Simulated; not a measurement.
# SiC (F-43m): H_C, q = +4, part 2 of 2

One charge state (+4) of a hydrogen on a lattice site in SiC (F-43m), run in a cell of 54 host atoms with 1 C taken out and 1 H put in.

Plane-wave PAW DFT, r2SCAN and PBEsol; relaxation and single points of a defect supercell at fixed charge in a uniform background.

So far: The structure; Geometry, r2SCAN.

## 2. Geometry, r2SCAN (continued)

Level of this step: plane-wave PAW DFT, r2SCAN; relaxation of all atoms of a defect supercell at fixed charge in a uniform background; PAW set soft_1.

Relaxation path:

```
step  energy less that of the first step (eV)  largest force component (eV/Å)
   1                                   0.0000                          3.2766
   2                                  -3.4500                          1.4277
   3                                  -4.2525                          0.2387
   4                                  -4.2727                          0.0711
   5                                  -4.2739                          0.0207
   6                                  -4.2742                          0.0255
   7                                  -4.2757                          0.0661
   8                                  -4.2754                          0.1411
   9                                  -4.2807                          0.0643
  10                                  -4.2835                          0.0785
  11                                  -4.2782                          0.1414
  12                                  -4.2866                          0.0262
  13                                  -4.2864                          0.0446
  14                                  -4.2872                          0.0115
  15                                  -4.2874                          0.0134
```

Relaxation steps 8, 11, 13 were tried and not accepted.

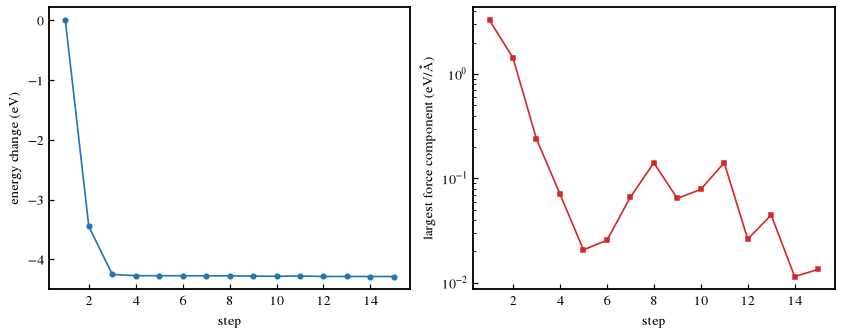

Energy and largest force along the relaxation.

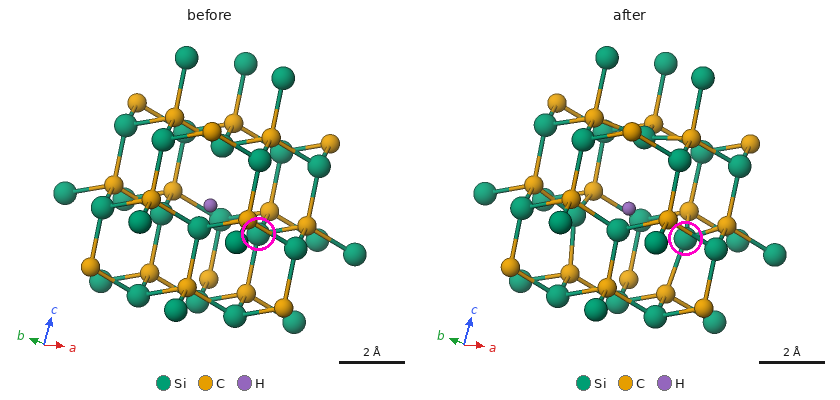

Before and after: the atoms that start within 5 Å of the centre. Si45, which moves most, is ringed if it is among them.

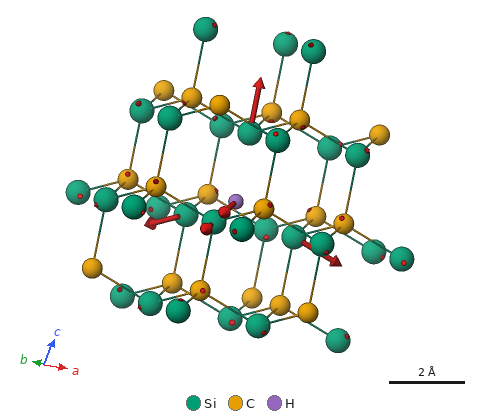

Displacements in the relaxation from the typed sites near the centre, exaggerated, the mean shift taken out; the longest in the cell stands for 0.28 Å.

The atoms that moved most (Å, from the sites as typed, ahead of the random displacement, the mean shift of all atoms taken out):

```
atom      dx      dy      dz  length
Si45  -0.166   0.162   0.161   0.282
Si33   0.162  -0.166   0.161   0.282
Si29   0.158   0.158  -0.163   0.277
 H28  -0.143  -0.142  -0.143   0.247
Si27  -0.087  -0.087  -0.088   0.151
Si17   0.027   0.004   0.005   0.027
Si41   0.004   0.026   0.005   0.027
Si49   0.006   0.005   0.026   0.027
```

The largest force component ends at 0.0134 eV/Å, within the tolerance of 0.02 eV/Å. The energy fell by 4.29 eV, counted from the randomly displaced start.

Neighbours of H28 at the end:

```
atom  distance (Å)
Si27         1.790
Si29         2.257
Si45         2.262
Si33         2.264
 C26         2.872
 C22         2.873
 C10         2.874
 C40         3.087
 C44         3.087
 C24         3.087
 C12         3.087
 C32         3.088
 C16         3.089
```

## 3. Single point

This run also reports how far each state near the gap is spread, and the spin density at the nuclei.

Input file qp4_M1.point/input.yaml:

```yaml
crystal:
  checkpoint: "../qp4_M1.relax.run"
  host: checkpoint
total_charge: 4
basis:
  ecutwfc: 500
  xc_grid: 2
hamiltonian:
  xc: r2scan
  pseudopotentials: { kind: paw, paw: { folder: soft_1 } }
kpoints:
  mp_grid: { grid: [2, 2, 2], shift: [0.5, 0.5, 0.5] }
magnetization:
  spin_polarized: true
  initial_magnetization: 1
  spin_locking: { lock_magnetization: hard }
scf:
  occupations: { method: fixed }
  max_iter: 100
output:
  forces: true
  eigenvalues: true
  charged_corrections:
    epsilon: 7.06
    static_epsilon: 10.43
    defect_position: [0.416667, 0.416667, 0.416667]
  eigenstates: { localisation: true }
  populations: true
  efg: {}
checkpoint:
  read: "../qp4_M1.relax.run"
  write: "../qp4_M1.point.run"
  compress: false
  write_wavefunctions: false
  write_every: 100000
```

On the command line:

```
dft run input.yaml --threads 4 --pin off --max-ram 7536MiB --backend cpu --events-out ev --progress --plain --runs-dir out
```

Numbers of over 12 decimals in the logs are rounded to 6 here.

What it wrote:

```text
[...]
crystal.checkpoint: the structure is that of <dir>, a `relax` run, at its step 15: its result, under r2scan at a charge of 4 e; 54 atoms read, 0 with a starting moment; crystal.structure_sha256 for this input is
[...]
Crystal: 54 atoms, lattice volume = 558.142 Å³
Basis set: ecut = 500 eV, 14163 PW (Γ), exchange–correlation on 144×144×144 points (8 copies of the dense FFT grid, shifted against one another)
Bands: 159, of which v1, the nominal top of the filled ones, is band 105 counted from 1 (104 counted from 0)
Symmetry: 1 space group operations
[...]
k-points: 4 of 8 (time reversal used)
[...]
Stability of the state it starts from, as read at its close in the collinear treatment: not read, because the mixer in use, unlike msr1, does not test its closes by its own steps (another_mixer); its run was given moments
Starting moments: Σ|m| = 1 μB on 54 of 54 sites; this step starts from the density that it was given
[...]
SCF iter   1: F=—  HF=-23866.123394 eV  |F-HF|=—  |Δ(HF+E_count)|=         —  Δρ=4.57e-7 (↑4.57e-7 ↓4.44e-7)  dr2=3.04e-9  dr2_τ=1.75e-11  dr2_m=1.06e-11  M=1.000 μB ∫|m|=1.139 μB  β_m=1.20  ethr=4.62e-12  ⟨swp⟩=3.0  Hψ=2948  notcnv=0
[...]
SCF iter   2: F=-23866.123394 eV  HF=-23866.123394 eV  |F-HF|=1.75e-9  |Δ(HF+E_count)|=   1.37e-9  Δρ=3.41e-7 (↑3.41e-7 ↓3.36e-7)  dr2=1.75e-9  dr2_τ=9.64e-12  dr2_m=1.26e-12  M=1.000 μB ∫|m|=1.139 μB  ethr=1.46e-12  ⟨swp⟩=2.0  Hψ=1771  notcnv=0
SCF 1 converged in 2 iterations: F = -23866.123394 eV  dr2 = 1.75e-9
[...]
this state was not tested for a lower state beside it, because the mixer in use, unlike msr1, does not test its closes by its own steps (another_mixer; see scf.mixing.algorithm and scf.lower_state_search)
SCF converged after 2 iterations
Magnetization: 1.0000 μB (105.0000 up, 104.0000 down)
Absolute magnetization: 1.1421 μB (∫|ρ↑−ρ↓|, with the PAW one-centre terms)
[...]
Per-site moments (μB) at R_I (Å): [(0.00223628, 0.775848), (0.023790, 0.775306), (0.000200748, 0.773418), [... 51 left out ...]
Free energy (F): -23866.123394 eV
[...]
Internal energy: -23866.123394 eV  (E = F + TS)
E sigma→0 (E₀):  -23866.123394 eV
Fermi energy:    9.076698 (↑ 8.991061, ↓ 9.076698) eV
[...]
--- Forces (eV/Å), atoms counted from 1 ---
  atom   1  Si     0.00140630     0.00043373    -0.00798086
  atom   2  C      0.00065150     0.00013993     0.00504501
  [... 7 atoms left out ...]
  atom  10  C      0.00131352     0.00492117     0.00532242
  [... 15 atoms left out ...]
  atom  26  C     -0.00543479    -0.00865315     0.00150434
  atom  27  Si    -0.00383003    -0.00657385    -0.00530952
  atom  28  H      0.00926342     0.00679717    -0.00530913
  atom  29  Si     0.01338204     0.01272114    -0.00225185
  atom  30  C     -0.00384689    -0.00443632     0.00142019
  [... 2 atoms left out ...]
  atom  33  Si    -0.00779021     0.00897656     0.00542876
  atom  34  C      0.00414359    -0.00040110    -0.00226654
  [... 10 atoms left out ...]
  atom  45  Si     0.01139159    -0.01030640    -0.00374357
  atom  46  C      0.00398140     0.00077468     0.00346998
  [... 8 atoms left out ...]
  max |Σ_I F_I| component: 2.40e-3 eV/Å
--- PAW observables at the nuclei: V_zz in 10²¹ V/m², potentials from the cell's mean, atoms counted from 1 ---
  [... 18 lines on atoms farther from the defect left out ...]
  atom  10  C  V_zz =    +0.673318   η = 0.5732   by run symmetry: allowed
            electrostatic potential = -418.117186 V   contact ρ = 865.640092 e/Å³   contact ρ_s (e/Å³): all electrons +0.014194, valence +0.036062
  [... 30 lines on atoms farther from the defect left out ...]
  atom  26  C  V_zz =    +0.637283   η = 0.2927   by run symmetry: allowed
[...]
atom  27  Si V_zz =    +9.328717   η = 0.0076   by run symmetry: allowed
[...]
atom  28  H  V_zz =    +0.429681   η = 0.0030   by run symmetry: allowed
[...]
atom  29  Si V_zz =   +13.003492   η = 0.0012   by run symmetry: allowed
[...]
atom  30  C  V_zz =    +0.815619   η = 0.6093   by run symmetry: allowed
[...]
atom  33  Si V_zz =   +13.079496   η = 0.0025   by run symmetry: allowed
[...]
atom  34  C  V_zz =    +0.866491   η = 0.8247   by run symmetry: allowed
[...]
atom  45  Si V_zz =   +13.065333   η = 0.0017   by run symmetry: allowed
[...]
atom  46  C  V_zz =    +0.845080   η = 0.7742   by run symmetry: allowed
[...]
--- Charged-cell corrections in eV (Makov–Payne, q = +4.000 e, ε = 7.060 of the electrons, 10.430 with the ions) ---
[...]
E_corr1          = +5.723941  (monopole, q²α_M/2εL)
  F Makov-Payne    = n/a  (the rows are of the electrons' constant alone; dft place-levels tells what screens the charge)
[...]
--- Band table (eV; the first three rows and the last of 8) ---
[...]
[... further k-points left out ...]
--- Löwdin populations: 54 sites ---
  site symbol       q [e]    m [muB]
     0     Si      2.8961    -0.0069
     1      C      4.9247     0.0385
  [... 7 atoms left out ...]
     9      C      4.9074     0.0286
  [... 15 atoms left out ...]
    25      C      4.9055     0.0336
    26     Si      2.9412    -0.0008
    27      H      1.1517    -0.0006
    28     Si      2.8739     0.0002
    29      C      4.9054     0.0312
  [... 2 atoms left out ...]
    32     Si      2.8723     0.0024
    33      C      4.9076     0.0254
  [... 10 atoms left out ...]
    44     Si      2.8725     0.0017
    45      C      4.9070     0.0273
  [... 8 atoms left out ...]
  spilling = 0.009827 (of n_electrons = 209.000000)
```

Run time: 37 s. Hardware: 4 threads of Intel Xeon Platinum 8259CL at 2.50GHz (Skylake/Cascade Lake), shared host; peak memory 2.7 GiB; 2.4 min of CPU time.

From eigenstates.tsv, first k-point; energies on the run's zero. The participation number counts the atoms that a state is spread over, of 54; bands count from 0.

```
spin  band  energy (eV)  occupation  participation  largest share on  share
down    98        8.363        1.00           30.3               C48   0.08
down    99        8.413        1.00           38.0                C6   0.04
down   100        8.432        1.00           30.7               C54   0.06
down   101        8.555        1.00           36.4               C50   0.06
down   102        8.586        1.00           36.0               C42   0.05
down   103        9.077        1.00           30.5               C52   0.05
down   104        9.119        0.00           30.1               C14   0.05
down   105       11.052        0.00           13.6               H28   0.17
down   106       11.787        0.00           21.0              Si29   0.15
down   107       11.789        0.00           21.1              Si33   0.13
down   108       12.037        0.00           39.9              Si27   0.07
  up    99        8.335        1.00           38.0               C40   0.04
  up   100        8.403        1.00           30.8               C54   0.06
  up   101        8.481        1.00           37.3               C42   0.05
  up   102        8.484        1.00           37.2               C50   0.05
  up   103        8.988        1.00           30.9               C14   0.05
  up   104        8.991        1.00           30.9                C6   0.05
  up   105       11.042        0.00           13.6               H28   0.17
  up   106       11.774        0.00           20.8              Si33   0.14
  up   107       11.775        0.00           20.6              Si29   0.15
  up   108       12.029        0.00           39.9              Si27   0.07
  up   109       12.505        0.00           36.4              Si29   0.08
```

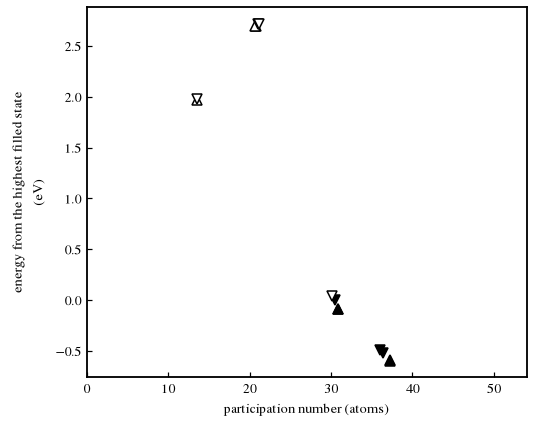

States next to the filling edge at the first k-point: energy against spread. Filled marks are occupied, open marks empty; triangles up and down are the spins.

Valence electrons by atom (Löwdin), nearest atoms first, with the excess over far atoms of the same element, which can also hold differences between inequivalent host sites (the log counts sites from 0):

```
atom  distance from the centre (Å)  electrons  excess
 H28                          0.25      1.152       -
Si27                          2.04      2.941   0.047
Si45                          2.17      2.872  -0.021
Si33                          2.17      2.872  -0.022
Si29                          2.17      2.874  -0.020
 C26                          3.07      4.906  -0.014
 C46                          3.07      4.907  -0.013
 C34                          3.07      4.908  -0.012
```

The largest moments in the atoms' spheres: C6 0.04, C38 0.04, C14 0.04, C50 0.04, C18 0.04, C42 0.04 μB.

Contact couplings A = (2/3) μ0 ge μB gN μN ρs / (2S h), for each element's most abundant magnetic isotope:

```
atom  isotope  distance from the centre (Å)  contact spin density (e/Å³)  A (MHz)
 Si1     29Si                          5.66                       -0.122     16.0
Si13     29Si                          5.66                       -0.120     15.8
Si37     29Si                          5.66                       -0.119     15.6
 Si5     29Si                          5.66                       -0.116     15.3
Si43     29Si                          3.63                      -0.0848     11.2
Si53     29Si                          5.66                      -0.0832     11.0
Si47     29Si                          3.63                      -0.0832     11.0
Si31     29Si                          3.63                      -0.0828     10.9
Si11     29Si                          3.63                      -0.0824     10.9
Si35     29Si                          3.63                      -0.0809     10.7
```

## 4. Levels and charges at this geometry, PBEsol

PBEsol on the same structure is run to see how far the result rests on the functional, though not on the errors that semilocal functionals share. This run also reports how far each state near the gap is spread, and the spin density at the nuclei.

Input file qp4_M1.pbesol/input.yaml:

```yaml
crystal:
  checkpoint: "../qp4_M1.relax.run"
  host: checkpoint
total_charge: 4
basis:
  ecutwfc: 420
  xc_grid: 2
hamiltonian:
  xc: pbesol
  pseudopotentials: { kind: paw, paw: { folder: soft_1 }, xc_functional: pbe }
kpoints:
  mp_grid: { grid: [2, 2, 2], shift: [0.5, 0.5, 0.5] }
magnetization:
  spin_polarized: true
  initial_magnetization: 1
  spin_locking: { lock_magnetization: hard }
scf:
  occupations: { method: fermi_dirac, width: 0.01 }
  max_iter: 100
output:
  forces: true
  eigenvalues: true
  charged_corrections:
    epsilon: 7.06
    static_epsilon: 10.43
    defect_position: [0.416667, 0.416667, 0.416667]
  eigenstates: { localisation: true }
  populations: true
  efg: {}
checkpoint:
  write: "../qp4_M1.pbesol.run"
  compress: false
  write_wavefunctions: false
  write_every: 100000
```

What it wrote:

```text
[...]
Crystal: 54 atoms, lattice volume = 558.142 Å³
Basis set: ecut = 420 eV, 10969 PW (Γ), exchange–correlation on 128×128×128 points (8 copies of the dense FFT grid, shifted against one another)
Bands: 159, of which v1, the nominal top of the filled ones, is band 105 counted from 1 (104 counted from 0)
Symmetry: 1 space group operations
[...]
k-points: 4 of 8 (time reversal used)
[...]
Starting moments: Σ|m| = 1 μB on 54 of 54 sites
[...]
SCF iter   1: F=—  HF=-23314.948324 eV  |F-HF|=—  |Δ(HF+E_count)|=         —  Δρ=7.78e-2 (↑7.78e-2 ↓7.75e-2)  dr2=1.79e2  dr2_m=5.65e-2  M=1.000 μB ∫|m|=1.001 μB  β_m=0.30  ethr=3.10e-3  ⟨swp⟩=6.0  Hψ=5870  notcnv=0  defer=256
[...]
atom  46  C  V_zz =    +0.805517   η = 0.7601   by run symmetry: allowed
[...]
E_corr1          = +5.723941  (monopole, q²α_M/2εL)
[...]
--- Band table (eV; the first three rows and the last of 8) ---
[...]
[... further k-points left out ...]
--- Löwdin populations: 54 sites ---
  site symbol       q [e]    m [muB]
     0     Si      2.9602    -0.0020
     1      C      4.8648     0.0315
  [... 7 atoms left out ...]
     9      C      4.8456     0.0292
  [... 15 atoms left out ...]
    25      C      4.8444     0.0317
    26     Si      3.0092    -0.0006
    27      H      1.1125    -0.0003
    28     Si      2.9374     0.0024
    29      C      4.8451     0.0298
  [... 2 atoms left out ...]
    32     Si      2.9362     0.0028
    33      C      4.8467     0.0264
  [... 10 atoms left out ...]
    44     Si      2.9362     0.0027
    45      C      4.8462     0.0277
  [... 8 atoms left out ...]
  spilling = 0.009216 (of n_electrons = 209.000000)
[key lines of the parts left out:]
SCF converged after 12 iterations
Magnetization: 1.0000 μB (105.0000 up, 104.0000 down)
Free energy (F): -23260.308503 eV
Fermi energy:    9.021410 (↑ 9.859799, ↓ 8.980361) eV
```

The job ended after 55 s (4 threads; peak memory 2.1 GiB; 3.5 min of CPU time).

The column dr2 measures how far the density is from self-consistency, as an energy; F and HF (Harris–Foulkes) agree once it is small.

Under PBEsol at a 2×2×2 shifted mesh the largest force component on this structure is 0.10 eV/Å.

The largest moments in the atoms' spheres: C14 0.04, C38 0.04, C6 0.04, C42 0.04, C50 0.04, C18 0.04 μB.

Isotropic hyperfine couplings from the contact spin densities (Fermi contact term with core polarisation, no dipolar part), the largest:

```
atom  isotope  distance from the centre (Å)  contact spin density (e/Å³)  A (MHz)
Si13     29Si                          5.66                      -0.0779     10.3
 Si1     29Si                          5.66                      -0.0777     10.2
Si37     29Si                          5.66                      -0.0775     10.2
 Si5     29Si                          5.66                      -0.0767     10.1
Si53     29Si                          5.66                      -0.0604      8.0
```

From the caveats of place-levels on the r2SCAN run of this state at a 2×2×2 shifted mesh, each cut to its opening words:

- charge +4 (1 μB): it parts from the run at its places by a charge that spreads by about 2.1 Å along one vector (1.3 Å or more is wide), by its potential at epsilon 7.06, taken [...]
- charge +4 (1 μB): a band-filling correction moves a carrier to the host's band edge, which changes its energy by -1.313 eV
- charge +4 (1 μB): its alignment with the host at atomic sites is doubtful: the mean over the far sites moves by -0.2839 eV from their farther parts to their nearer, more than [...]
- charge +4 (1 μB): filled levels lie above empty ones at the fixed electron count
- charge +4 (1 μB): flagged: stability check not made

## 5. Outcome

- charge: +4
- total moment: 1.00 μB, locked in the input
- energy gained in the first finished relaxation of this state as set up: 4.29 eV, from the randomly displaced start
- largest displacement from the ideal sites (r2SCAN): 0.28 Å
- neighbours of H28 (r2SCAN): Si 1.79, Si 2.26, Si 2.26, Si 2.26, C 2.87, C 2.87, C 2.87 Å
- move of H28 off its site: 0.25 Å
- states at the filling edge (r2SCAN, 2×2×2 shifted mesh): highest filled above lowest empty
- largest moment in an atom's sphere (r2SCAN, 2×2×2 shifted mesh): 0.04 μB on C6; 5 others come within a tenth of that
- states at the filling edge (PBEsol, 2×2×2 shifted mesh): filled in part
- largest moment in an atom's sphere (PBEsol, 2×2×2 shifted mesh): 0.04 μB on C14; 5 others come within a tenth of that

What this shows: At charge +4 the cell relaxes by 4.29 eV from its start (a figure that depends in part on that start) in its first finished relaxation; after the last one (r2SCAN) atoms stand up to 0.28 Å from the ideal sites. place-levels (r2SCAN) holds charge +4 at 1 μB, and puts (+4/+3) at -0.02 eV (with band filling) above the valence top, with a gap of 1.71 eV. The energy fell by 4.287 eV from the randomly displaced start; against the sites as typed, Si45 ends farthest off, by 0.28 Å, once the mean shift is taken out. Against a neutral run at the same places, place-levels reads the difference in charge as wide (2.08 Å where it is widest against the cell, wide from 1.31 Å); the carrier so read can be that of either run. Under r2SCAN at a 2×2×2 shifted mesh, the highest filled level lies above the lowest empty one, over k-points or spin channels, which fixed occupations don't describe. Under r2SCAN at a 2×2×2 shifted mesh, the place-levels run that reads this state adds a band-filling term of -1.31 eV, which it does where it finds carriers beyond a band edge of the host. Under r2SCAN the spin or a carrier reads as spread out; as far as it is, those hyperfine couplings shrink as the cell grows and aren't those of a centre alone. Under PBEsol at a 2×2×2 shifted mesh, some levels at the filling edge are filled in part, under a smearing of 0.01 eV. Under PBEsol at a 2×2×2 shifted mesh, the place-levels run that reads this state adds a band-filling term of -1.30 eV, which it does where it finds carriers beyond a band edge of the host. Limits (r2SCAN results): r2SCAN makes the gap too small and tends to spread out bound carriers.

[Logs are printed without paths, hosts, clocks, repeated set-up lines and the standing remarks that a program may print on its own settings, such as how far it seeks lower states.]

[Hosts, paths, dates, database ids (printed as entryN), source tags and the programs' standing remarks are cut or masked in the printed files.]

[A defect's name tells the site on which it was built; relaxed atoms can leave that site.]

[For some hosts the program warned that the k-mesh of the response run may be too coarse for force constants and the static dielectric constant; such warnings are not shown here.]
